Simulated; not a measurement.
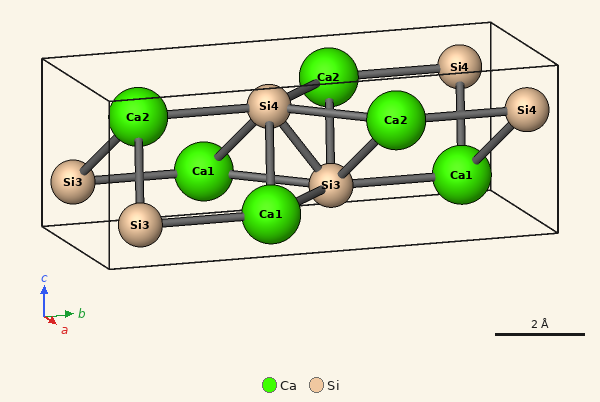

Figure 1. The structure (ball-and-stick view of the cell 2 times as large as that of the calculation, set on its symmetry axes, seen slightly off an axis; atoms are numbered from 1 in the order of the input). Near neighbours in the crystal (not all of them lie inside the picture): Ca has 7 Si at 3.08 to 3.19 Å; Si has 7 Ca at 3.08 to 3.19 Å and 2 Si at 2.45 Å.

**CaSi: band-structure calculation**

- system: CaSi (Cmcm, 4 atoms in the cell)
- method: DFT PBE, scalar-relativistic, plane waves, PAW, no spin polarisation

The structure derives from an entry of the Crystallography Open Database. Figures and captions count atoms from 1; the log counts them from 0 in places.

### What the program printed
```
scf.n_extra_bands = 10 over 14 filled bands (N_el = 28.0): the run solves 24 bands
Engine: dft, x86_64-unknown-linux-gnu
Pseudopotentials: kind: paw
Pseudopotential: Ca, paw, valence charge 10, recommended cutoff 420 eV (normal), Ca.paw
Pseudopotential: Si, paw, valence charge 4, recommended cutoff 420 eV (normal), Si.paw
Functional definition: PBE
  parameter kappa = 0.804
  parameter beta = 0.06672455060314922
  exchange = pbe_x(kappa = kappa, mu = beta*pi^2/3)
  correlation = pbe_c(beta = beta)
Crystal: 4 atoms, lattice volume = 95.077 Å³
Basis set: ecut = 420 eV, 1855 PW (Γ), exchange–correlation on 80×80×54 points (8 copies of the dense FFT grid, shifted against one another)
Bands: 24, of which v1, the nominal top of the filled ones, is band 14 counted from 1 (13 counted from 0)
Symmetry: 8 space group operations
Space group: Cmcm (ITA 63), of the structure as read, at distance tolerance 4.6e-5 Å
k-points: 217 of 1200
Non-local potential: Ca, projectors of the file, l = 0: 3, l = 1: 2, l = 2: 2
Non-local potential: Si, projectors of the file, l = 0: 2, l = 1: 2, l = 2: 2
PAW form: soft (Blöchl's): semilocal exchange-correlation on the pseudo side does not see the compensation charge
PAW one-centre angular grid: Ca, 110 points (default); XC on 64 Gauss nodes
PAW one-centre angular grid: Si, 110 points (default); XC on 64 Gauss nodes
Initial density: superposition of atomic densities (neutral atoms: chi_scale 0, normalization atom), corrected by the library's trained network
Initial wavefunctions: pseudopotential atomic-orbital guess
Functional: x = pbe(κ = 0.804, μ = 0.2195149727645171), c = pbe(β = 0.06672455060314922)
SCF iter   1: F=—  HF=-4907.520507 eV  |F-HF|=—  |Δ(HF+E_count)|=         —  Δρ=1.79e-3  dr2=7.65e-3  ethr=1.77e-3  ⟨swp⟩=7.9  Hψ=32290  notcnv=0  defer=81
preconditioner: auto → Kerker (q_TF=auto, 2.225 Å⁻¹)  [metal: Δε(μ)=0.001 eV  Ē_g=7.099 eV  σ=0.100 eV  W_gap=0.01  n_scr=20 (ndim 8)  ℏωp=13.2 eV  f_vac=0.000  D(μ)=2.04/eV (n_scr^D=8)]
SCF iter   2: F=—  HF=-4907.519608 eV  |F-HF|=—  |Δ(HF+E_count)|=   8.99e-4  Δρ=1.16e-3  dr2=3.48e-3  ethr=2.73e-5  ⟨swp⟩=1.6  Hψ=7215  notcnv=0  defer=101
SCF iter   3: F=—  HF=-4907.518913 eV  |F-HF|=—  |Δ(HF+E_count)|=   6.95e-4  Δρ=2.89e-4  dr2=1.59e-4  ethr=1.24e-5  ⟨swp⟩=2.0  Hψ=5616  notcnv=0  defer=101
SCF iter   4: F=—  HF=-4907.518867 eV  |F-HF|=—  |Δ(HF+E_count)|=   4.55e-5  Δρ=8.91e-5  dr2=1.29e-5  ethr=5.69e-7  ⟨swp⟩=2.0  Hψ=5517  notcnv=0  defer=101
SCF iter   5: F=—  HF=-4907.518863 eV  |F-HF|=—  |Δ(HF+E_count)|=   4.63e-6  Δρ=2.89e-5  dr2=1.93e-6  ethr=4.60e-8  ⟨swp⟩=2.3  Hψ=5255  notcnv=0  defer=101
SCF iter   6: F=—  HF=-4907.518862 eV  |F-HF|=—  |Δ(HF+E_count)|=   3.27e-7  Δρ=7.67e-6  dr2=1.39e-7  ethr=6.88e-9  ⟨swp⟩=2.5  Hψ=6032  notcnv=0  defer=101
SCF iter   7: F=-4907.518862 eV  HF=-4907.518862 eV  |F-HF|=5.64e-9  |Δ(HF+E_count)|=   2.13e-8  Δρ=2.09e-6  dr2=1.04e-8  ethr=3.57e-10  ⟨swp⟩=11.5  Hψ=32376  notcnv=0
SCF 1 converged in 7 iterations: F = -4907.518862 eV  dr2 = 1.04e-8
  greatest PAW one-centre occupation: 0.995 electrons in one spin orbital (limit 2), on the Ca atom at site 1 (counted from 0), in its partial waves of l = 0
```

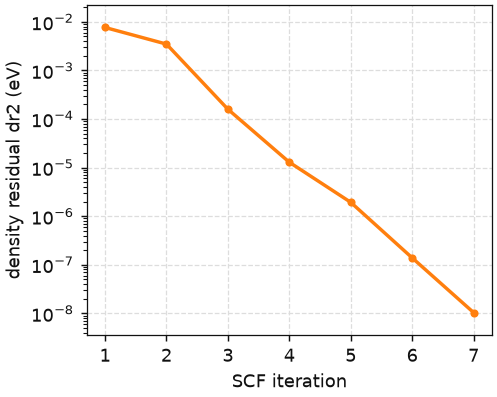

Figure 2. Convergence of the self-consistent field: density residual dr2 against the SCF iteration. The residual falls at every step.

```
NSCF: frozen V_eff on 158 k-points
NSCF: frozen V_eff on 640 k-points
SCF converged after 7 iterations
Free energy (F): -4907.518862 eV
Harris-Foulkes:  -4907.518862 eV  (|F-HF|=5.64e-9)
Internal energy: -4907.508833 eV  (E = F + TS)
E sigma→0 (E₀):  -4907.513847 eV
Entropy (-TS):   -0.010029 eV (-2.507 meV/atom)
Fermi energy:    7.640096 eV
--- Per-component energies (eV) ---
  E_band       = -263.101876
  E_kinetic    = 637.171783
  E_local      = -1566.303529  (includes V_loc(G=0)·N_el)
  E_nonlocal   = 178.744255
  E_hartree    = 528.887544
  E_xc         = -385.478299
  E_vxc        = -436.749793  (∫ρ·V_xc dr)
  E_paw        = -2741.970118  (= ΣΔE_a)
  E_vpaw       = -133.741933  (= ΣTr[D̂ρ^β])
  E_aug_tail   = 0.000001  (compensation charges beyond the density's cutoff)
  E_ewald      = -1558.560468
  E_smearing   = -0.010029  (= −TS)
  E_closure    = -0.000000  (closes the sum)
  Σ components = -4907.518862   (vs F -4907.518862, Δ=0.00e0)
--- Forces (eV/Å), atoms counted from 1 ---
  atom   1  Ca    -0.00000000    -0.00075485     0.00000000
  atom   2  Ca     0.00000000     0.00075485    -0.00000000
  atom   3  Si    -0.00000000     0.00043600    -0.00000000
  atom   4  Si     0.00000000    -0.00043600     0.00000000
  max |Σ_I F_I| component: 1.08e-19 eV/Å
--- Stress (GPa, compression-positive) ---
       -0.006659       0.000000      -0.000000
        0.000000       0.003831       0.000000
       -0.000000       0.000000       0.003636
  P = ⅓ Tr σ = 0.0003 GPa (0.003 kbar)
--- Band table (eV; the first three rows and the last of 217) ---
  k-point 0: bands = ["-33.4126", "-33.3835", "-14.5688", "-14.4720", "-14.4410", "-14.4150", "-14.3730", "-14.3348", "-2.5454", "2.3351", "5.0098", "5.3496", "5.8609", "7.3591", "8.4564", "8.5730", "10.4317", "10.7061", "10.9333", "11.0710", "11.1412", "11.4021", "11.5316", "12.3525"]
  k-point 1: bands = ["-33.4118", "-33.3837", "-14.5650", "-14.4708", "-14.4408", "-14.4199", "-14.3755", "-14.3424", "-2.4790", "2.3343", "5.0645", "5.3176", "5.3775", "7.8724", "8.3949", "8.4650", "10.2767", "10.5728", "10.9808", "11.0344", "11.0772", "11.4689", "11.6381", "12.6295"]
  k-point 2: bands = ["-33.4093", "-33.3841", "-14.5539", "-14.4672", "-14.4403", "-14.4330", "-14.3832", "-14.3632", "-2.2809", "2.2624", "4.5429", "5.2196", "5.4604", "7.9903", "8.3978", "8.5811", "9.8386", "9.9461", "10.9556", "11.3186", "11.5875", "11.7374", "11.9898", "12.6598"]
  k-point 216: bands = ["-33.3927", "-33.3927", "-14.5540", "-14.5540", "-14.4457", "-14.4457", "-14.3752", "-14.3752", "-0.1097", "-0.1097", "4.1921", "4.1921", "6.5381", "6.5381", "8.7533", "8.7533", "10.0535", "10.0535", "10.1446", "10.1446", "12.2781", "12.2781", "12.5197", "12.5197"]
--- Löwdin populations: 4 sites ---
  site symbol       q [e]
     0     Ca      8.4809
     1     Ca      8.4809
     2     Si      5.1267
     3     Si      5.1267
  spilling = 0.028023 (of n_electrons = 28.000000)
--- Bader charges: 4 sites ---
  site symbol  charge [e]  shift [e]
     0     Ca      1.2674     0.0000
     1     Ca      1.2674     0.0000
     2     Si     -1.2673     0.0000
     3     Si     -1.2674     0.0000
  estimated error of the sums over rays = 6.5e-4 e
```

### File bader_charges.tsv
```
# site	symbol	x_ang	y_ang	z_ang	partial_charge_e	electrons	volume_ang3	relative_density_drop	shared_charge_e	partial_wave_shift_e
# quadrature_error_electrons = 6.5e-4
0	Ca	2.2681	-1.4986	0.9740	1.26737	18.73263	15.54	-	1.26737	0.00000
1	Ca	2.2681	1.4986	2.9221	1.26736	18.73264	15.54	-	1.26736	0.00000
2	Si	2.2681	-4.6359	0.9740	-1.26731	15.26731	32.00	-	-1.26731	0.00000
3	Si	2.2681	4.6359	2.9221	-1.26742	15.26742	32.00	-	-1.26742	0.00000
```

### File populations.tsv
```
# site	symbol	l	j	q
# orbitals = lowdin
# n_electrons = 28.000000
# spilling = 0.028023
0	Ca	0_3S	-	1.985535
0	Ca	0_4S	-	0.505390
0	Ca	1_3P	-	5.990012
1	Ca	0_3S	-	1.985535
1	Ca	0_4S	-	0.505390
1	Ca	1_3P	-	5.990012
2	Si	0_3S	-	1.492982
2	Si	1_3P	-	3.633760
3	Si	0_3S	-	1.492982
3	Si	1_3P	-	3.633760
```

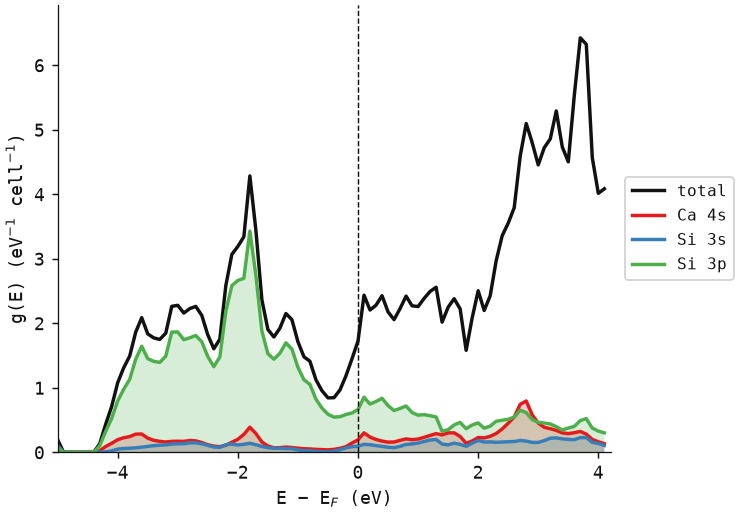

Figure 3. Density of states (projected on Löwdin-orthogonalised atomic shells), with energies from the Fermi level. There are states at the Fermi level: a metal at this level of theory.

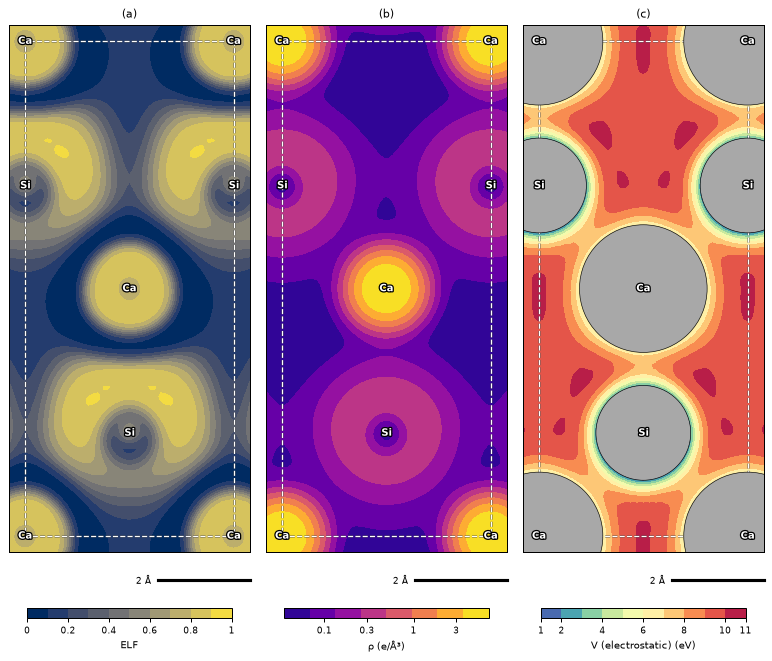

Figure 4. (a) electron localisation function; (b) valence pseudo-density; (c) electrostatic potential energy of an electron on the (001) plane of the conventional cell. Grey discs, where drawn, cover atomic cores. Atoms in the plane: Ca and Si. Ca–Si (3.14 Å): ρ is about 0.15 e/Å³ halfway, with its minimum of 0.13 e/Å³ about 1.4 Å from Ca; the ELF is about 0.45 at the midpoint (no shared pair; the contact is polar). Ca–Si (3.19 Å): ρ at the midpoint is about 0.13 e/Å³, with its minimum of 0.11 e/Å³ about 1.4 Å from Ca; the ELF peaks at about 0.65 in the valence shell of Si, 1.0 Å from its nucleus, and drops to about 0.05 between the two atoms (no shared pair; the contact is polar). Away from the nuclei the density in this plane falls to 0.04 e/Å³ at its lowest. The strong features right at Ca lie inside the PAW spheres (semicore, d or f shells) and say nothing about bonding. Outside the cores the potential energy rises away from the atoms and is highest about 1.8 Å from the nearest atoms; outside the discs it spans about 9 eV, and its zero is arbitrary. The fields are those of the smooth PAW valence density.

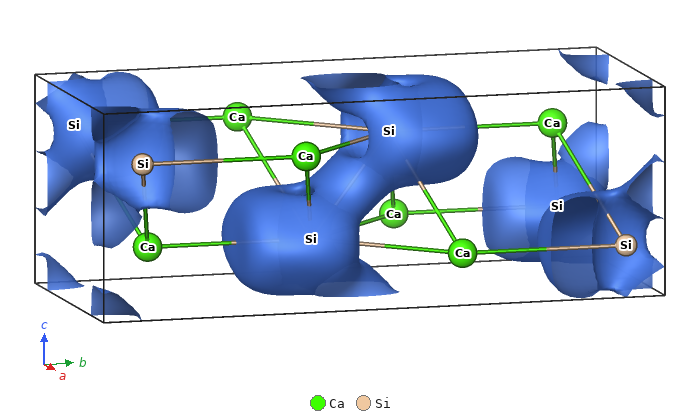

Figure 5. Isosurface of the ELF at 0.7 (blue), seen slightly off an axis. Core shells and regions of very low density are left out. Sticks mark near contacts. The outline is the cell set on symmetry axes. Values along the shortest contacts: Si–Si (2.45 Å): the ELF peaks at about 0.85 between the atoms, as expected for localised, shared-pair bonding. Ca–Si (3.08 Å): the ELF is about 0.35 at the midpoint (no shared pair; the contact is polar).

The run was set up as follows.

### Input file
```yaml
crystal:
  lattice:
    - [2.2680899297, -5.3795320718, 0.0]
    - [2.2680899297, 5.3795320718, 0.0]
    - [0.0, 0.0, 3.8961767819]
  atoms:
    - { symbol: Ca, position: [0.6392866933, 0.3607133067, 0.25] }
    - { symbol: Ca, position: [0.3607133067, 0.6392866933, 0.75] }
    - { symbol: Si, position: [0.9308840037, 0.0691159963, 0.25] }
    - { symbol: Si, position: [0.0691159963, 0.9308840037, 0.75] }
basis:
  ecutwfc: 420
kpoints:
  mp_grid: { grid: [10, 10, 12] }
  band_path:
    path:
      - [[0.0, 0.0, 0.0], [-0.5, 0.5, 0.0], [-0.29443974, 0.70556026, 0.0]]
      - [[0.29443974, 0.29443974, 0.0], [0.0, 0.0, 0.0], [0.0, 0.0, 0.5], [0.29443974, 0.29443974, 0.5]]
      - [[-0.29443974, 0.70556026, 0.5], [-0.5, 0.5, 0.5], [-0.5, 0.5, 0.0]]
      - [[0.0, 0.0, 0.0], [0.0, 0.5, 0.0], [0.0, 0.5, 0.5], [0.0, 0.0, 0.5], [-0.5, 0.5, 0.5]]
    npoints: 14
hamiltonian:
  xc: pbe
scf:
  occupations: { method: gaussian, width: 0.1 }
  n_extra_bands: 10
output:
  forces: true
  stress: true
  eigenvalues: true
  populations: true
  dos: { projected: true, de: 0.02, nscf_kmesh: { grid: [15, 15, 18] } }
  bader: true
  write_density: true
  write_potential: true
  elf: true
  volumetric_format: npy
```

Launched with:
```bash
dft run input.yaml --threads 2 --pin off --max-ram 5120MiB --backend cpu --events-out ev --progress --plain --runs-dir out
```

### Summary

| quantity | value |
| --- | --- |
| outcome | converged |
| space group (tolerance 0.01 Å) | Cmcm (63) |
| electrons treated | 28 |
| free energy | −4907.5189 eV |
| Fermi energy | 7.640 eV |
| gap on the k-point mesh | none (metallic) |
| pressure | 0.00 GPa |
| largest force (length of the vector) | 0.001 eV/Å |
| hardware | 2 threads of Intel Xeon (Granite Rapids), 32 GiB of memory available, shared host |
| wall time | 35 s (CPU time 69 s) |
| peak memory | 1.1 GiB |
